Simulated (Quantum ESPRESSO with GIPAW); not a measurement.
**127I and 63Cu NMR of CuI, calculated**

Wanted: NMR shieldings for each site of CuI.

Calculated with Quantum ESPRESSO with GIPAW 8.0dev (patched build); DFT, PBEsol, plane-wave PAW (pslibrary 1.0.0 recipes), scalar-relativistic, GIPAW; a patched development version of the program.

### Step 1. Set-up

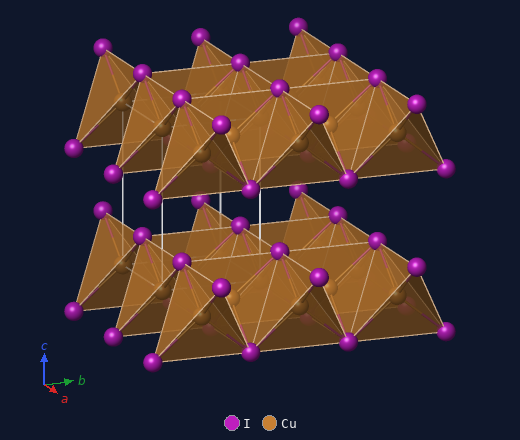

The starting structure, seen slightly off an axis (iodine pink, copper orange). 2×2×1 cells are drawn. Some periodic images of atoms are drawn too.

The cell is a computed entry of the Materials Project; it need not be the form that is stable at ambient conditions.

This structure had its atoms relaxed beforehand (DFT, PBEsol, plane-wave PAW (pslibrary 1.0.0 recipes), Quantum ESPRESSO with GIPAW), starting from the database entry, since shieldings follow bond lengths closely.

### Step 2. Ground state

The shielding is a linear response of the occupied states, which this run provides. It is converged far beyond what an energy needs, since the response uses the wavefunctions themselves. No empty states are asked for: the response is solved without them. The mesh has a spacing of 0.14 Å⁻¹ at most. The PAW files were made with ld1.x from the pslibrary 1.0.0 recipes, with GIPAW reconstruction switched on.

scf.in

```
&control
  calculation = 'scf'
  prefix = 'x'
  outdir = './tmp/'
  pseudo_dir = './'
/
&system
  ibrav = 0
  nat = 4
  ntyp = 2
  ecutwfc = 55
  ecutrho = 330
  nbnd = 18
/
&electrons
  conv_thr = 1.0d-10
  mixing_beta = 0.7
  electron_maxstep = 100
/
ATOMIC_SPECIES
  I 126.904 I.pbesol-n-kjpaw_psl.1.0.0-gipaw.UPF
  Cu 63.546 Cu.pbesol-dn-kjpaw_psl.1.0.0-gipaw.UPF
CELL_PARAMETERS angstrom
  4.09019619 0.00000000 0.00000000
  0.00000000 4.09019619 0.00000000
  0.00000000 0.00000000 6.55145804
ATOMIC_POSITIONS crystal
  I 0.00000000 0.50000000 0.74689779
  I 0.50000000 0.00000000 0.25310221
  Cu 0.00000000 0.00000000 0.00000000
  Cu 0.50000000 0.50000000 0.00000000
K_POINTS automatic
  11 11 7 0 0 0
```

Run with:

```console
$ mpirun -np 4 pw.x -nk 4 -in scf.in > scf.out
```

What it wrote:

```text
[...]
as large as its charge; the limit is 4.5
     Functions over the limit replaced by smooth ones with the moment of the charge, as mend_augmentation asks: 1
     This moves results (see INPUT_PW). Waves and levels in the save fit builds from 8.0dev_s219 on
     using ibrav=0 with symmetry is DISCOURAGED, use correct ibrav instead

     bravais-lattice index     =            0
     lattice parameter (alat)  =       7.7294  a.u.
     unit-cell volume          =     739.6442 (a.u.)^3
     number of atoms/cell      =            4
     number of atomic types    =            2
     number of electrons       =        36.00
     number of Kohn-Sham states=           18
     kinetic-energy cutoff     =      55.0000  Ry
     charge density cutoff     =     330.0000  Ry
     scf convergence threshold =      1.0E-10
     mixing beta               =       0.7000
     number of iterations used =            8  plain     mixing
     Exchange-correlation= SLA-PW-PSX-PSC
                           (   1   4  10   8   0   0   0)
[...]
I                 7.00   126.90400     I ( 1.00)
     Cu               11.00    63.54600     Cu( 1.00)

     16 Sym. Ops., with inversion, found ( 8 have fractional translation)
[...]
number of k points=    84
[...]
Dense  grid:    74915 G-vectors     FFT dimensions: (  48,  48,  72)

     Smooth grid:    40723 G-vectors     FFT dimensions: (  40,  40,  60)

     Initial potential from superposition of free atoms

     starting charge      35.9994, renormalised to      36.0000
     Starting wfcs are   26 randomized atomic wfcs

     Self-consistent Calculation

     iteration #  1     ecut=    55.00 Ry     beta= 0.70
     Davidson diagonalization with overlap
     ethr =  1.00E-02,  avg # of iterations =  1.3

     Threshold (ethr) on eigenvalues was too large:
     Diagonalizing with lowered threshold

     Davidson diagonalization with overlap
     ethr =  2.10E-04,  avg # of iterations =  3.4

     total energy              =   -1166.67011800 Ry
     estimated scf accuracy    <       0.05974301 Ry

     iteration #  2     ecut=    55.00 Ry     beta= 0.70
     Davidson diagonalization with overlap
     ethr =  1.66E-04,  avg # of iterations =  5.4

     total energy              =   -1166.64571964 Ry
     estimated scf accuracy    <       0.41732031 Ry

     iteration #  3     ecut=    55.00 Ry     beta= 0.70
[...]
total energy              =   -1166.70382160 Ry
     estimated scf accuracy    <       0.00514575 Ry

[...]
total energy              =   -1166.70847752 Ry
[...]
iteration # 13     ecut=    55.00 Ry     beta= 0.70
     Davidson diagonalization with overlap
     ethr =  6.15E-12,  avg # of iterations =  2.0

     total energy              =   -1166.70847752 Ry
     estimated scf accuracy    <          1.1E-10 Ry

     iteration # 14     ecut=    55.00 Ry     beta= 0.70
     Davidson diagonalization with overlap
     ethr =  3.17E-13,  avg # of iterations =  5.5

     End of self-consistent calculation
     [one-electron energies left out]

!    total energy              =   -1166.70847752 Ry
     total all-electron energy =    -35068.586132 Ry
     estimated scf accuracy    <          4.0E-13 Ry

     The total energy is the sum of the following terms:
     one-electron contribution =    -192.54912001 Ry
     hartree contribution      =     132.04606478 Ry
     xc contribution           =    -119.80966196 Ry
     ewald contribution        =    -130.17152363 Ry
     one-center paw contrib.   =    -856.22423670 Ry

     convergence has been achieved in  14 iterations
[...]
JOB DONE.
```

The job ended after 71 s (4 MPI ranks of Arm Neoverse V1, shared host; peak memory 0.75 GiB; 4.7 min of CPU time).

It converged in 14 cycles to an estimated accuracy of 4e-13 Ry, on 84 irreducible k-points.

### Step 3. GIPAW: job nmr

A uniform field breaks periodicity, so gipaw.x applies it as a wave of small q and takes the limit. It solves for the first-order states, builds the induced current and gets the field at each nucleus by Biot–Savart; the PAW spheres add what the smooth waves miss near the nuclei. pawproj makes the reconstruction use the PAW data sets' own projectors.

nmr.in

```
&inputgipaw
  job = 'nmr'
  prefix = 'x'
  tmp_dir = './tmp/'
  restart_mode = 'from_scratch'
  verbosity = 'low'
  q_gipaw = 0.01
  spline_ps = .true.
  conv_threshold = 1.0d-11
  use_nmr_macroscopic_shape = .false.
  pawproj(1) = .true.
  pawproj(2) = .true.
/
```

Run with:

```console
$ mpirun -np 4 gipaw.x -in nmr.in > nmr.out
```

What it wrote:

```text
[banner, memory and clock lines left out]
[a note of our patched build left out]

     Parallelizing q-star over 1 images

     IMPORTANT: XC functional enforced from input :
     Exchange-correlation= PBESOL
                           (   1   4  10   8   0   0   0)
     Any further DFT definition will be discarded
     Please, verify this is what you really want

     In I.pbesol-n-kjpaw_psl.1.0.0-gipaw.UPF the largest augmentation function (projectors 1 and 4, L = 1) is 6.5 times
     as large as its charge; the limit is 4.5
     Functions over the limit replaced by smooth ones with the moment of the charge, as in the saved run: 1

[...]
alpha_pv=     28.0707 eV

     spline_ps is .false., expect some extrapolation errors

     q-space interpolation up to    66.00 Rydberg

     GIPAW job: nmr
     NMR macroscopic correction: no
[...]
Computing the magnetic susceptibility     isolve=0    ethr=  0.1000E-10
     Starting from scratch
     k-point #    1 of    84      pool #  1    cpu time:       1.2
[...]
End of magnetic susceptibility calculation

     f-sum rule (1st term):
           -25.4375          0.0000          0.0000
             0.0000        -25.4375          0.0000
             0.0000          0.0000        -25.4380

     f-sum rule (2nd term):
            -0.0381          0.0000          0.0000
             0.0000         -0.0381          0.0000
             0.0000          0.0000         -0.0359

     f-sum rule (should be   -25.4740):
           -25.4756          0.0000          0.0000
             0.0000        -25.4756          0.0000
             0.0000          0.0000        -25.4740

[... susceptibilities left out ...]
     Contributions to the NMR chemical shifts: -------------------------------

     Macroscopic shape contribution in ppm:                    0.00
             0.0000          0.0000          0.0000
             0.0000          0.0000          0.0000
             0.0000          0.0000          0.0000

     Core contribution in ppm:

     Atom  1  I   pos: (  0.000000  0.500000  1.196341)  core sigma:        5695.55
     Atom  2  I   pos: (  0.500000  0.000000  0.405406)  core sigma:        5695.55
     Atom  3  Cu  pos: (  0.000000  0.000000  0.000000)  core sigma:        2187.60
     Atom  4  Cu  pos: (  0.500000  0.500000  0.000000)  core sigma:        2187.60

     Bare contribution in ppm:

     Atom  1  I   pos: (  0.000000  0.500000  1.196341)  bare sigma:          50.00
[...]
Atom  2  I   pos: (  0.500000  0.000000  0.405406)  bare sigma:          50.00
[...]
Atom  3  Cu  pos: (  0.000000  0.000000  0.000000)  bare sigma:          -9.78
[...]
Atom  4  Cu  pos: (  0.500000  0.500000  0.000000)  bare sigma:          -9.78
[...]
Diamagnetic contribution in ppm:

     Atom  1  I   pos: (  0.000000  0.500000  1.196341)  dia sigma:          -1.86
[...]
Atom  2  I   pos: (  0.500000  0.000000  0.405406)  dia sigma:          -1.86
[...]
Atom  3  Cu  pos: (  0.000000  0.000000  0.000000)  dia sigma:         188.48
[...]
Atom  4  Cu  pos: (  0.500000  0.500000  0.000000)  dia sigma:         188.48
[...]
Paramagnetic contribution in ppm:

     Atom  1  I   pos: (  0.000000  0.500000  1.196341)  para sigma:       -1665.39
[...]
Atom  2  I   pos: (  0.500000  0.000000  0.405406)  para sigma:       -1665.39
[...]
Atom  3  Cu  pos: (  0.000000  0.000000  0.000000)  para sigma:         251.64
[...]
Atom  4  Cu  pos: (  0.500000  0.500000  0.000000)  para sigma:         251.64
[...]
Paramagnetic US occ-occ contribution in ppm:

     Atom  1  I   pos: (  0.000000  0.500000  1.196341)  para_oo sigma:          22.07
[...]
Atom  2  I   pos: (  0.500000  0.000000  0.405406)  para_oo sigma:          22.07
[...]
Atom  3  Cu  pos: (  0.000000  0.000000  0.000000)  para_oo sigma:           2.25
[...]
Atom  4  Cu  pos: (  0.500000  0.500000  0.000000)  para_oo sigma:           2.25
[...]
Paramagnetic US L_R Q_R contribution in ppm:

     Atom  1  I   pos: (  0.000000  0.500000  1.196341)  para_lq sigma:         948.70
[...]
Atom  2  I   pos: (  0.500000  0.000000  0.405406)  para_lq sigma:         948.70
[...]
Atom  3  Cu  pos: (  0.000000  0.000000  0.000000)  para_lq sigma:       -2713.82
[...]
Atom  4  Cu  pos: (  0.500000  0.500000  0.000000)  para_lq sigma:       -2713.82
[...]
Total NMR chemical shifts in ppm: ---------------------------------------
     (adopting the Simpson convention for anisotropy and asymmetry)-----------

     Atom  1  I   pos: (  0.000000  0.500000  1.196341)  Total sigma:        5049.07
          5041.5426          0.0000          0.0000
            -0.0000       5041.5426         -0.0000
            -0.0000         -0.0000       5064.1108

     I       1    anisotropy:     22.57    eta:    0.0000
[...]
Atom  2  I   pos: (  0.500000  0.000000  0.405406)  Total sigma:        5049.07
[... its tensor is left out ...]
     Atom  3  Cu  pos: (  0.000000  0.000000  0.000000)  Total sigma:         -93.63
           -29.9259          0.0000          0.0000
            -0.0000        -29.9259          0.0000
            -0.0000          0.0000       -221.0295

     Cu      3    anisotropy:   -191.10    eta:    0.0000
[...]
Atom  4  Cu  pos: (  0.500000  0.500000  0.000000)  Total sigma:         -93.63
[... its tensor is left out ...]
```

Run time: 16 min. Hardware: 4 MPI ranks; peak memory 0.41 GiB; 65 min of CPU time.

The f-sum rule is met to 0.0016 of 25.5 (0.006 %). Converged shieldings require that this miss be small, but a small miss does not prove them. This build smooths some augmentation functions of the files as it reads them, which, it says, moves results; by how much was not measured here.

From the symmetric part of each tensor, with principal values σ11 ≤ σ22 ≤ σ33: σ_iso is their mean, the span is σ33 − σ11 and the skew 3(σ_iso − σ22)/span. (gipaw.x prints an anisotropy in another convention.)

```csv
site,atom no.,atoms in cell,σ_iso (ppm),span (ppm),skew
I,1,2,5049,23,1.00
Cu,3,2,-94,191,-1.00
```

The macroscopic shape term is switched off. For a spherical sample the valence susceptibility of this run would add about 9 ppm to every site, a rough estimate, since the susceptibility converges slowly and lacks part of the PAW terms. Differences within the crystal don't depend on it, but shieldings of different compounds can't be compared to better than a few ppm without it.

An axis of order three or more runs through I and Cu, so two principal values coincide and the skew is ±1. In this run the largest span is that of Cu (site symmetry -4m2), with principal values -221, -30 and -30 ppm.

How the isotropic values are made up (ppm). The core part is that of the free atom's core; bare is the current of the smooth valence states; the last two are what the PAW spheres add to the diamagnetic and the paramagnetic current:

| site | core | bare | reconstruction, dia | reconstruction, para |
| --- | --- | --- | --- | --- |
| I | 5695.6 | 50.0 | -1.9 | -694.6 |
| Cu | 2187.6 | -9.8 | 188.5 | -2459.9 |

127I and 63Cu also have a quadrupolar coupling here. It is not given: on PAW files the efg job of this gipaw.x leaves out the augmentation charge of neighbouring atoms and can miss by tens of per cent.

### Step 4. Sites, surroundings and shifts

Covalently bonded atoms count as neighbours within 1.18 times the sum of their radii. Otherwise a cation's neighbours lie within 1.2 times its shortest bond (1.3 for large cations, each anion's radius taken off where they differ), and an anion's are the cations that count it.

```
site  atom no.  atoms in cell  surroundings  bonds (Å)  σ_iso (ppm)
   I         1              2  bound to Cu4      2.633         5049
  Cu         3              2          CuI4      2.633          -94
```

### Step 5. What came out

| Property | Result |
| --- | --- |
| 127I shielding without shape term | 5049 ppm |
| 63Cu shielding without shape term | -94 ppm |

**Reading.** 127I has one site (bound to Cu4), with isotropic shielding 5049 ppm (shape term left out). A shift needs a reference, δ = σ_ref − σ, fixed on measured compounds; for 127I of this kind at this level too few were at hand, or they scattered too widely about a line, so none is given. No sound run at another cutoff or mesh is at hand, so convergence rests on the f-sum rule and on experience with these files. Spin-orbit coupling is missing, which matters for I. The scalar-relativistic files are used with non-relativistic response operators, which weighs most on the heavy atoms' own shieldings. This build of gipaw.x prints that it is not audited and that its numbers are no references by themselves. It also reports spline_ps as false although the input sets it; why was not traced.

[Banner, clock, file and message-heading lines were taken out of the pw.x and gipaw.x logs.]

[Logs are printed without paths, hosts, clocks, repeated set-up lines and the standing remarks that a program may print on its own settings, such as how far it seeks lower states.]

[Hosts, paths, dates, database ids (printed as entryN), source tags and the programs' standing remarks are cut or masked in the printed files.]

[Where no reference line passes its bar on scatter, no shift is given, so a measured shift of this compound may stand uncompared.]
